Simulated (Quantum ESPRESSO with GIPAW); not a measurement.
# Parts of the ¹⁷O shielding in ZnC₄H₄O₄

ZnC₄H₄O₄ in the monoclinic space group C2. The magnetic shielding tensors come from a GIPAW calculation (PBE, Quantum ESPRESSO), after the atoms had been relaxed in the given cell. The method adds up four parts: the currents of the core electrons, of the valence electrons as smooth waves, and two corrections for what these waves miss close to the nucleus, one diamagnetic and one paramagnetic.

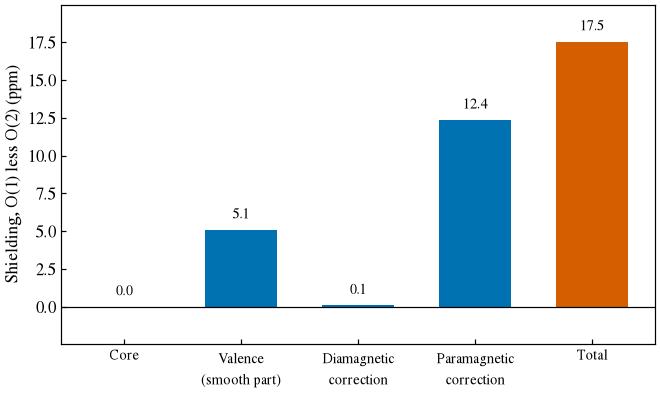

| site | neighbours | core | valence | diamagnetic corr. | paramagnetic corr. | shielding (ppm) |
| --- | --- | --- | --- | --- | --- | --- |
| O(2) | one C and one Zn at 1.27 to 1.96 Å | 271.1 | −4.6 | 17.5 | −287.1 | −3.1 |
| O(1) | one C and one Zn at 1.28 to 1.96 Å | 271.1 | 0.5 | 17.5 | −274.7 | 14.4 |

O(1) is shielded by 17.5 ppm more than O(2). Most of this, 12.4 ppm, comes from the paramagnetic correction. The core part is that of the free atom and so the same on both. Paramagnetic currents need empty states that the field can mix in, so they answer to bonding far more than diamagnetic ones do.

Measured cost of this study's runs, whether or not they are used above (PBE, ZnH4C4O4, 13 atoms, k-mesh 3×3×3, cutoff 55 Ry), all on 4 MPI ranks of Arm Neoverse V1, shared host:

| program | run | wall time |
| --- | --- | --- |
| Quantum ESPRESSO | SCF | 47 s |
| Quantum ESPRESSO's gipaw.x | NMR shieldings | 6.3 min |

Each time is that of one step. Some steps read the files of earlier runs, which need not all be listed here.

[This study's Quantum ESPRESSO runs used a patched development version (8.0dev).]
